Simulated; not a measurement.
**Mo_C in C (Fd-3m), charge 0**

Wanted: the geometry of Mo_C at charge 0 in C (Fd-3m), and the states that it brings. We take a cell of 128 host atoms with 1 C taken out and 1 Mo put in.

Program: an electronic-structure code. Level of theory: plane-wave PAW DFT, PBEsol; relaxation and single points of a defect supercell. Results are calculated unless marked as measured.

### Step 1. The structure

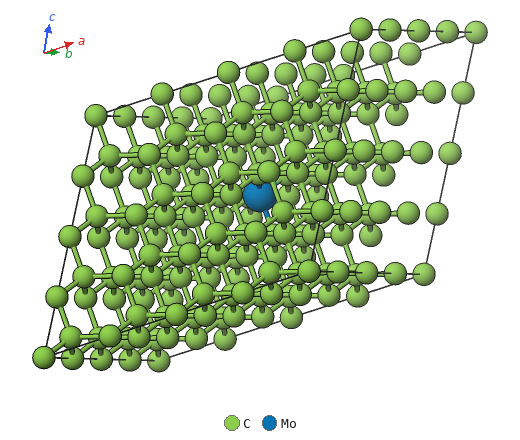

The starting structure, seen slightly off an axis (carbon green, molybdenum blue). Bonds to atoms that aren't drawn are left out. Some periodic images of atoms are drawn too.

The cell holds 128 atoms: 127 C and 1 Mo. Its edges and angles: a = 10.052 Å, b = 10.052 Å, c = 10.052 Å, α = 60.0°, β = 60.0°, γ = 60.0°. It derives from C (space group Fd-3m). Nearest the centre at fractional (0.500, 0.500, 0.500): Mo85 at 0.00 Å, C86 at 1.54 Å, C54 at 1.54 Å, C78 at 1.54 Å, C84 at 1.54 Å, C53 at 2.51 Å, C55 at 2.51 Å, C83 at 2.51 Å.

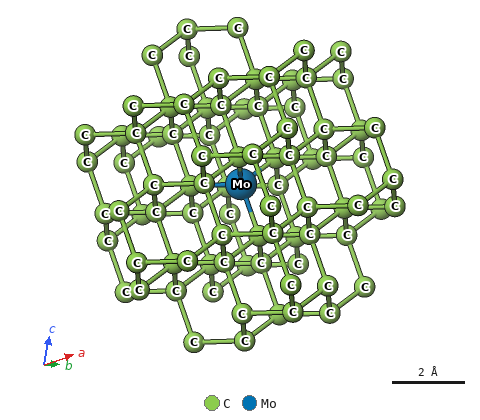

The atoms within 5 Å of the centre.

The host's dielectric constants go in as inputs: 5.87 for the electrons alone, 5.87 with the ions, from a response run on this crystal (DFPT, PBEsol) at that run's own cell.

The cell's shortest repeat is 10.1 Å.

### Step 2. Relaxation, PBEsol

Each atom starts 0.05 Å or so off its site in a random direction: a symmetric start keeps its symmetry, and would miss off-centre moves and Jahn–Teller distortions. Forces are taken at one point at (¼, ¼, ¼).

A first try with fixed occupations did not converge (128 cycles in all, 95 s). This run has a Fermi–Dirac width of 0.01 eV.

Input file q0.relax_smeared/input.yaml:

```yaml
crystal:
  lattice:
    - [0.0, 7.10752372, 7.10752372]
    - [7.10752372, 0.0, 7.10752372]
    - [7.10752372, 7.10752372, 0.0]
  atoms:
    - { symbol: C, position: [0.0, 0.0, 0.0] }
    - { symbol: C, position: [0.0625, 0.0625, 0.0625] }
[... 19 atom lines left out ...]
    - { symbol: C, position: [0.0625, 0.5625, 0.5625] }
[... 1 atom line left out ...]
    - { symbol: C, position: [0.0625, 0.5625, 0.8125] }
[... 21 atom lines left out ...]
    - { symbol: C, position: [0.3125, 0.3125, 0.5625] }
    - { symbol: C, position: [0.25, 0.25, 0.75] }
    - { symbol: C, position: [0.3125, 0.3125, 0.8125] }
[... 3 atom lines left out ...]
    - { symbol: C, position: [0.3125, 0.5625, 0.3125] }
    - { symbol: C, position: [0.25, 0.5, 0.5] }
    - { symbol: C, position: [0.3125, 0.5625, 0.5625] }
    - { symbol: C, position: [0.25, 0.5, 0.75] }
    - { symbol: C, position: [0.3125, 0.5625, 0.8125] }
[... 2 atom lines left out ...]
    - { symbol: C, position: [0.25, 0.75, 0.25] }
    - { symbol: C, position: [0.3125, 0.8125, 0.3125] }
    - { symbol: C, position: [0.25, 0.75, 0.5] }
    - { symbol: C, position: [0.3125, 0.8125, 0.5625] }
    - { symbol: C, position: [0.25, 0.75, 0.75] }
[... 6 atom lines left out ...]
    - { symbol: C, position: [0.5625, 0.0625, 0.5625] }
[... 1 atom line left out ...]
    - { symbol: C, position: [0.5625, 0.0625, 0.8125] }
[... 3 atom lines left out ...]
    - { symbol: C, position: [0.5625, 0.3125, 0.3125] }
    - { symbol: C, position: [0.5, 0.25, 0.5] }
    - { symbol: C, position: [0.5625, 0.3125, 0.5625] }
    - { symbol: C, position: [0.5, 0.25, 0.75] }
    - { symbol: C, position: [0.5625, 0.3125, 0.8125] }
[... 1 atom line left out ...]
    - { symbol: C, position: [0.5625, 0.5625, 0.0625] }
    - { symbol: C, position: [0.5, 0.5, 0.25] }
    - { symbol: C, position: [0.5625, 0.5625, 0.3125] }
    - { symbol: Mo, position: [0.5, 0.5, 0.5] }
    - { symbol: C, position: [0.5625, 0.5625, 0.5625] }
    - { symbol: C, position: [0.5, 0.5, 0.75] }
    - { symbol: C, position: [0.5625, 0.5625, 0.8125] }
[... 1 atom line left out ...]
    - { symbol: C, position: [0.5625, 0.8125, 0.0625] }
    - { symbol: C, position: [0.5, 0.75, 0.25] }
    - { symbol: C, position: [0.5625, 0.8125, 0.3125] }
    - { symbol: C, position: [0.5, 0.75, 0.5] }
    - { symbol: C, position: [0.5625, 0.8125, 0.5625] }
[... 7 atom lines left out ...]
    - { symbol: C, position: [0.8125, 0.0625, 0.5625] }
[... 4 atom lines left out ...]
    - { symbol: C, position: [0.75, 0.25, 0.25] }
    - { symbol: C, position: [0.8125, 0.3125, 0.3125] }
    - { symbol: C, position: [0.75, 0.25, 0.5] }
    - { symbol: C, position: [0.8125, 0.3125, 0.5625] }
    - { symbol: C, position: [0.75, 0.25, 0.75] }
[... 2 atom lines left out ...]
    - { symbol: C, position: [0.8125, 0.5625, 0.0625] }
    - { symbol: C, position: [0.75, 0.5, 0.25] }
    - { symbol: C, position: [0.8125, 0.5625, 0.3125] }
    - { symbol: C, position: [0.75, 0.5, 0.5] }
[... 5 atom lines left out ...]
    - { symbol: C, position: [0.75, 0.75, 0.25] }
[... 4 atom lines left out ...]
    - { symbol: C, position: [0.8125, 0.8125, 0.8125] }
  host:
    repeats: [4, 4, 4]
    atoms:
      - { symbol: C, position: [0.0, 0.0, 0.0] }
      - { symbol: C, position: [0.25, 0.25, 0.25] }
basis:
  ecutwfc: 420
  xc_grid: 2
hamiltonian:
  xc: pbesol
  pseudopotentials: { kind: paw, paw: { folder: soft_1 }, xc_functional: pbe }
kpoints:
  mp_grid: { grid: [1, 1, 1], shift: [0.25, 0.25, 0.25] }
scf:
  occupations: { method: fermi_dirac, width: 0.01 }
  max_iter: 100
output:
  forces: true
  charged_corrections:
    epsilon: 5.87
    static_epsilon: 5.87
    defect_position: [0.5, 0.5, 0.5]
relax:
  f_tol: 0.02
  max_steps: 80
  random_displacement: { amplitude: 0.05, seed: 6424 }
checkpoint:
  write: "../q0.relax_smeared.run"
  compress: false
  write_wavefunctions: true
  write_every: 100000
```

On the command line:

```sh
> dft run input.yaml --threads 4 --pin off --max-ram 7536MiB --backend cpu --events-out ev --progress --plain --runs-dir out
```

Numbers of over 12 decimals in the logs are rounded to 6 here.

The log of the run:

```text
[... repeated set-up lines and file paths are left out, and long positions are rounded to six places ...]
Engine: dft, aarch64-unknown-linux-gnu
Pseudopotentials: kind: paw
Pseudopotential: C, paw, valence charge 4, recommended cutoff 420 eV (normal), soft_1/C.paw
Pseudopotential: Mo, paw, valence charge 14, recommended cutoff 420 eV (normal), soft_1/Mo.paw
Functional definition: PBEsol
  exchange = pbesol_x
  correlation = pbesol_c
Crystal: 128 atoms, lattice volume = 718.100 Å³
Basis set: ecut = 420 eV, 14163 PW (Γ), exchange–correlation on 144×144×144 points (8 copies of the dense FFT grid, shifted against one another)
Bands: 389, of which v1, the nominal top of the filled ones, is band 261 counted from 1 (260 counted from 0)
Symmetry: 1 space group operations
k-points: 1
Non-local potential: C, projectors of the file, l = 0: 2, l = 1: 2, l = 2: 1
Non-local potential: Mo, projectors of the file, l = 0: 3, l = 1: 2, l = 2: 2, l = 3: 1
PAW form: soft (Blöchl's): semilocal exchange-correlation on the pseudo side does not see the compensation charge
PAW frozen core: C, regenerated for the run's functional, and the local potential with it (the file was generated under x = pbe(κ = 0.804, μ = 0.219515), c = pbe(β = 0.066725))
PAW frozen core: Mo, regenerated for the run's functional, and the local potential with it (the file was generated under x = pbe(κ = 0.804, μ = 0.219515), c = pbe(β = 0.066725))
PAW one-centre angular grid: C, 110 points (default); XC on 64 Gauss nodes
PAW one-centre angular grid: Mo, 590 points (default); XC on 64 Gauss nodes
Initial density: superposition of atomic densities (chi_scale 0.1, normalization cell, long waves kept (reshape's long-wave potential 0.16 eV rms))
Initial wavefunctions: pseudopotential atomic-orbital guess
Functional: x = pbesol(κ = 0.804, μ = 0.123457), c = pbesol(β = 0.046)
SCF iter   1: F=—  HF=-36228.921216 eV  |F-HF|=—  |Δ(HF+E_count)|=         —  Δρ=1.46e-1  dr2=1.50e2  ethr=3.10e-3  ⟨swp⟩=6.0  Hψ=1440  notcnv=0  defer=115
preconditioner: auto → Resta (q_TF=auto, 2.587 Å⁻¹)  ε∞=4.4  [insulator: Δε(μ)=0.026 eV  Ē_g=17.062 eV  σ=0.010 eV  W_gap=0.57  n_scr=180 (ndim 8)  ℏωp=31.4 eV  f_vac=0.000  D(μ)=67.17/eV (n_scr^D=868)  ε∞_Penn≈4.4]
SCF iter   2: F=—  HF=-36197.165047 eV  |F-HF|=—  |Δ(HF+E_count)|=    3.18e1  Δρ=8.10e-2  dr2=3.58e1  ethr=3.10e-3  ⟨swp⟩=3.0  Hψ=727  notcnv=0  defer=118
SCF iter   3: F=—  HF=-36184.998323 eV  |F-HF|=—  |Δ(HF+E_count)|=    1.22e1  Δρ=2.82e-2  dr2=4.57e0  ethr=3.10e-3  ⟨swp⟩=2.0  Hψ=719  notcnv=0  defer=118
SCF iter   4: F=—  HF=-36183.877726 eV  |F-HF|=—  |Δ(HF+E_count)|=    1.12e0  Δρ=1.06e-2  dr2=7.63e-1  ethr=8.75e-4  ⟨swp⟩=4.0  Hψ=553  notcnv=0  defer=118
SCF iter   5: F=—  HF=-36183.959352 eV  |F-HF|=—  |Δ(HF+E_count)|=   8.16e-2  Δρ=1.57e-2  dr2=1.21e0  ethr=1.46e-4  ⟨swp⟩=2.0  Hψ=719  notcnv=0  defer=118
SCF iter   6: F=—  HF=-36183.836952 eV  |F-HF|=—  |Δ(HF+E_count)|=   1.22e-1  Δρ=7.49e-3  dr2=2.80e-1  ethr=1.46e-4  ⟨swp⟩=3.0  Hψ=545  notcnv=0  defer=118
SCF iter   7: F=—  HF=-36183.850440 eV  |F-HF|=—  |Δ(HF+E_count)|=   1.35e-2  Δρ=9.09e-3  dr2=3.85e-1  ethr=5.36e-5  ⟨swp⟩=2.0  Hψ=449  notcnv=0  defer=118
SCF iter   8: F=—  HF=-36183.823313 eV  |F-HF|=—  |Δ(HF+E_count)|=   2.71e-2  Δρ=3.79e-3  dr2=6.76e-2  ethr=5.36e-5  ⟨swp⟩=2.0  Hψ=272  notcnv=0  defer=118
SCF iter   9: F=—  HF=-36183.827143 eV  |F-HF|=—  |Δ(HF+E_count)|=   3.83e-3  Δρ=6.17e-3  dr2=1.71e-1  ethr=1.29e-5  ⟨swp⟩=3.0  Hψ=543  notcnv=0  defer=118  recentre
SCF iter  10: F=—  HF=-36183.823031 eV  |F-HF|=—  |Δ(HF+E_count)|=   4.11e-3  Δρ=3.69e-3  dr2=6.40e-2  ethr=1.29e-5  ⟨swp⟩=2.0  Hψ=273  notcnv=0  defer=118
SCF iter  11: F=—  HF=-36183.820424 eV  |F-HF|=—  |Δ(HF+E_count)|=   2.61e-3  Δρ=8.99e-4  dr2=3.65e-3  ethr=1.23e-5  ⟨swp⟩=1.0  Hψ=271  notcnv=0  defer=118
SCF iter  12: F=—  HF=-36183.819548 eV  |F-HF|=—  |Δ(HF+E_count)|=   8.76e-4  Δρ=2.55e-4  dr2=2.72e-4  ethr=6.99e-7  ⟨swp⟩=1.0  Hψ=389  notcnv=0  defer=118
SCF iter  13: F=—  HF=-36183.819534 eV  |F-HF|=—  |Δ(HF+E_count)|=   1.34e-5  Δρ=1.30e-4  dr2=8.50e-5  ethr=5.22e-8  ⟨swp⟩=2.0  Hψ=318  notcnv=0  defer=118
SCF iter  14: F=—  HF=-36183.819531 eV  |F-HF|=—  |Δ(HF+E_count)|=   2.93e-6  Δρ=4.90e-5  dr2=1.33e-5  ethr=1.63e-8  ⟨swp⟩=1.0  Hψ=271  notcnv=0  defer=118
SCF iter  15: F=-36183.819530 eV  HF=-36183.819531 eV  |F-HF|=8.57e-7  |Δ(HF+E_count)|=   6.20e-7  Δρ=1.21e-5  dr2=1.03e-6  ethr=1.92e-9  ⟨swp⟩=3.0  Hψ=886  notcnv=0
SCF 1 converged in 15 iterations: F = -36183.819530 eV  dr2 = 1.03e-6
  greatest PAW one-centre occupation: 1.017 electrons in one spin orbital (limit 2), on the Mo atom at site 84 (counted from 0), in its partial waves of l = 1
relax step   1: F+E_penalty+E_count = -36183.81952978 eV  Δ(F+E_penalty+E_count) = +0.000e0 eV  max|allowed force component| = 1.914e1 eV/Å  Δτ_max = 0.0000 Å  (15 SCF iters, dr2 threshold 1.00e-5 eV, accepted)
[... the SCF cycles and remarks between the steps are left out from here to the last step ...]
relax step   2: F+E_penalty+E_count = -36203.10239754 eV  Δ(F+E_penalty+E_count) = -1.928e1 eV  max|allowed force component| = 6.991e0 eV/Å  Δτ_max = 0.1956 Å  (13 SCF iters, dr2 threshold 1.00e-4 eV, accepted)
relax step   3: F+E_penalty+E_count = -36207.47919306 eV  Δ(F+E_penalty+E_count) = -4.377e0 eV  max|allowed force component| = 1.409e0 eV/Å  Δτ_max = 0.1329 Å  (11 SCF iters, dr2 threshold 1.00e-4 eV, accepted)
relax step   4: F+E_penalty+E_count = -36207.65632117 eV  Δ(F+E_penalty+E_count) = -1.771e-1 eV  max|allowed force component| = 1.682e-1 eV/Å  Δτ_max = 0.0493 Å  (11 SCF iters, dr2 threshold 1.00e-4 eV, accepted)
relax step   5: F+E_penalty+E_count = -36207.65877395 eV  Δ(F+E_penalty+E_count) = -2.453e-3 eV  max|allowed force component| = 1.511e-2 eV/Å  Δτ_max = 0.0051 Å  (8 SCF iters, dr2 threshold 1.77e-6 eV, accepted)
iter 1 solved again at ethr=2.51e-10 eV; its pass at ethr=3.10e-3 eV (dr2=1.31e-6 eV) is discarded
SCF iter   1: F=—  HF=-36207.658772 eV  |F-HF|=—  |Δ(HF+E_count)|=         —  Δρ=1.57e-5  dr2=1.32e-6  ethr=2.51e-10  ⟨swp⟩=1.0  Hψ=1082  notcnv=0  defer=121
SCF iter   2: F=—  HF=-36207.658776 eV  |F-HF|=—  |Δ(HF+E_count)|=   4.13e-6  Δρ=1.20e-4  dr2=5.69e-5  ethr=2.51e-10  ⟨swp⟩=2.0  Hψ=530  notcnv=0  defer=121
SCF iter   3: F=—  HF=-36207.658775 eV  |F-HF|=—  |Δ(HF+E_count)|=   1.38e-6  Δρ=4.48e-6  dr2=3.18e-7  ethr=2.51e-10  ⟨swp⟩=2.0  Hψ=530  notcnv=0  defer=121
SCF iter   4: F=-36207.658775 eV  HF=-36207.658775 eV  |F-HF|=2.83e-8  |Δ(HF+E_count)|=   5.93e-8  Δρ=2.51e-6  dr2=3.69e-8  ethr=1.92e-11  ⟨swp⟩=2.0  Hψ=1053  notcnv=0
SCF 6 converged in 4 iterations: F = -36207.658775 eV  dr2 = 3.69e-8
relax step   6: F+E_penalty+E_count = -36207.65877481 eV  Δ(F+E_penalty+E_count) = -8.594e-7 eV  max|allowed force component| = 1.510e-2 eV/Å  Δτ_max = 0.0000 Å  (4 SCF iters, accepted)
NSCF: frozen V_eff on 1 k-points
the band table was solved once a step of the walk had ended and its energy, with any forces and stress, was formed, with the checks that follow a solve (1624 applications of the Hamiltonian). They found nothing against the state; [...]
SCF converged after 4 iterations
Free energy (F): -36207.658775 eV
Harris-Foulkes:  -36207.658775 eV  (|F-HF|=2.83e-8)
Internal energy: -36207.631049 eV  (E = F + TS)
E sigma→0 (E₀):  -36207.644912 eV
Entropy (-TS):   -0.027726 eV (-0.217 meV/atom)
Fermi energy:    15.590730 eV
--- Per-component energies (eV) ---
  E_band       = 2307.144985
  E_kinetic    = 11934.085720
  E_local      = -8007.721021  (includes V_loc(G=0)·N_el)
  E_nonlocal   = 3082.435048
  E_hartree    = 2086.599300
  E_xc         = -6219.651220
  E_vxc        = -7708.949786  (∫ρ·V_xc dr)
  E_paw        = -15366.233490  (= ΣΔE_a)
  E_vpaw       = -1165.906031  (= ΣTr[D̂ρ^β])
  E_aug_tail   = 0.002665  (compensation charges beyond the density's cutoff)
  E_ewald      = -23720.037114
  E_core_change = 2.889062  (= ΣΔE_core)
  E_smearing   = -0.027726  (= −TS)
  E_closure    = 0.000000  (closes the sum)
  Σ components = -36207.658775   (vs F -36207.658775, Δ=0.00e0)
--- Forces (eV/Å), atoms counted from 1 ---
  atom   1  C      0.00108389     0.00351836    -0.00159174
  atom   2  C     -0.00219872    -0.00499336    -0.00189743
  [... 50 atoms left out ...]
  atom  53  C      0.00677518    -0.00063362    -0.00008597
  atom  54  C     -0.00068744     0.00512785    -0.00351787
  atom  55  C      0.00312912    -0.00101387    -0.00304864
  [... 5 atoms left out ...]
  atom  61  C     -0.00501531     0.00366183     0.00568562
  [... 16 atoms left out ...]
  atom  78  C     -0.00459793    -0.00044938    -0.00751964
  atom  79  C      0.00446785    -0.00347851     0.00697224
  [... 4 atoms left out ...]
  atom  84  C     -0.00150345     0.01365401     0.00215535
  atom  85  Mo    -0.00084287    -0.01509541     0.00590689
  atom  86  C     -0.01190270    -0.01292622    -0.00875047
  atom  87  C      0.00918141     0.01109188     0.00736336
  [... 41 atoms left out ...]
  max |Σ_I F_I| component: 1.86e-5 eV/Å
--- Band table (eV) ---
  k-point 0: bands = ["-44.7684", "-19.4487", "-19.4464", "-19.4431", [... 381 left out ...] "24.7302", "24.7303", "24.7763", "24.8183"]
--- Relaxed structure (6 steps of the walk, 6 accepted, 0 SCFs on fresh bases) ---
  F+E_penalty+E_count = -36207.65877481 eV   max|allowed force component| = 1.510e-2 eV/Å
  atoms:
    - { symbol: C, position: [0.000533, -0.000112, 0.000288] }
    - { symbol: C, position: [0.063070, 0.062417, 0.062838] }
    [... 50 atoms left out ...]
    - { symbol: C, position: [0.243403, 0.501101, 0.501486] }
    - { symbol: C, position: [0.274094, 0.575865, 0.576214] }
    - { symbol: C, position: [0.243855, 0.500904, 0.755150] }
    [... 5 atoms left out ...]
    - { symbol: C, position: [0.243796, 0.754785, 0.501319] }
    [... 16 atoms left out ...]
    - { symbol: C, position: [0.576531, 0.273380, 0.576274] }
    - { symbol: C, position: [0.501559, 0.243141, 0.755200] }
    [... 4 atoms left out ...]
    - { symbol: C, position: [0.576427, 0.575861, 0.273854] }
    - { symbol: Mo, position: [0.499211, 0.498442, 0.498989] }
    - { symbol: C, position: [0.574869, 0.574213, 0.574661] }
    - { symbol: C, position: [0.501646, 0.501002, 0.754589] }
    [... 41 atoms left out ...]
```

Elapsed: 1.8 min, on 4 threads of Arm Neoverse V2, shared host; peak memory 1.9 GiB.

The steps of the relaxation:

| step | energy less that of the first step (eV) | largest force component (eV/Å) |
| --- | --- | --- |
| 1 | 0.0000 | 19.1421 |
| 2 | -19.2829 | 6.9909 |
| 3 | -23.6597 | 1.4087 |
| 4 | -23.8368 | 0.1682 |
| 5 | -23.8392 | 0.0151 |
| 6 | -23.8392 | 0.0151 |

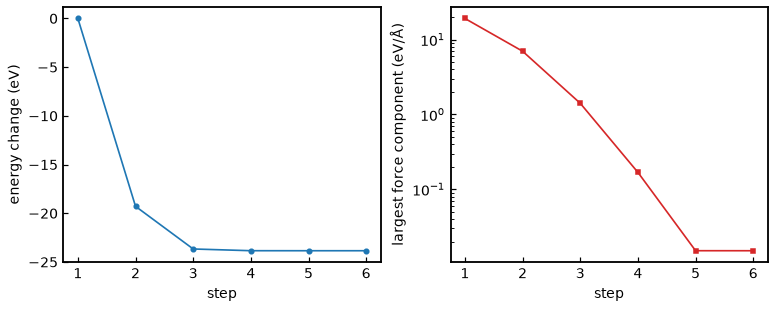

Energy and largest force along the relaxation.

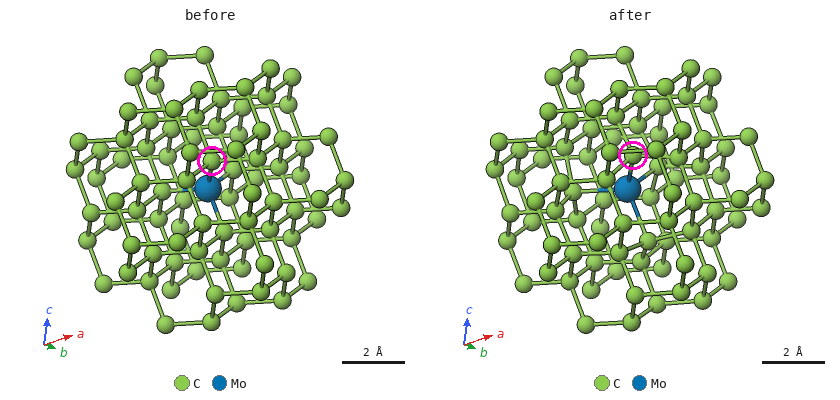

Before and after: the atoms that start within 5 Å of the centre. C78, which moves most, is ringed if it is among them.

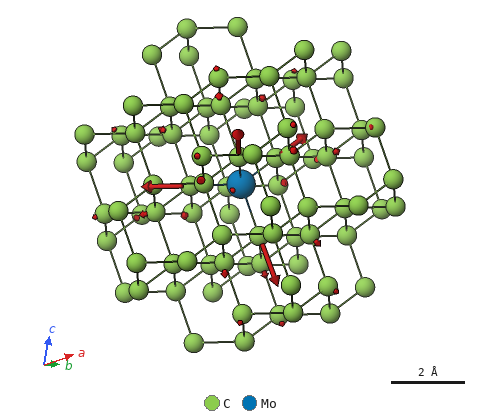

Displacements in the relaxation from the typed sites near the centre, exaggerated, the mean shift taken out; the longest in the cell stands for 0.32 Å.

The atoms that moved most (Å, from the sites as typed, ahead of the random displacement, the mean shift of all atoms taken out):

| atom | dx | dy | dz | length |
| --- | --- | --- | --- | --- |
| C78 | -0.182 | 0.192 | -0.181 | 0.320 |
| C84 | -0.181 | -0.182 | 0.191 | 0.320 |
| C54 | 0.191 | -0.182 | -0.181 | 0.320 |
| C86 | 0.168 | 0.168 | 0.168 | 0.291 |
| C83 | -0.042 | -0.042 | 0.017 | 0.062 |
| C53 | 0.017 | -0.042 | -0.042 | 0.062 |
| C77 | -0.042 | 0.017 | -0.042 | 0.062 |
| C109 | -0.041 | 0.042 | -0.013 | 0.060 |

The largest force component ends at 0.0151 eV/Å, within the tolerance of 0.02 eV/Å. The energy fell by 23.84 eV, counted from the randomly displaced start.

Neighbours of Mo85 at the end:

| atom | distance (Å) |
| --- | --- |
| C78 | 1.848 |
| C54 | 1.848 |
| C84 | 1.848 |
| C86 | 1.864 |
| C77 | 2.545 |
| C53 | 2.546 |
| C83 | 2.546 |
| C79 | 2.571 |
| C55 | 2.571 |
| C115 | 2.571 |
| C109 | 2.571 |
| C91 | 2.572 |
| C61 | 2.572 |
| C117 | 2.594 |
| C87 | 2.595 |
| C93 | 2.595 |

[end of part 1 of 2]

[Logs are printed without paths, hosts, clocks, repeated set-up lines and the standing remarks that a program may print on its own settings, such as how far it seeks lower states.]

[Hosts, paths, dates, database ids (printed as entryN), source tags and the programs' standing remarks are cut or masked in the printed files.]

[A defect's name tells the site on which it was built; relaxed atoms can leave that site.]

[For some hosts the program warned that the k-mesh of the response run may be too coarse for force constants and the static dielectric constant; such warnings are not shown here.]
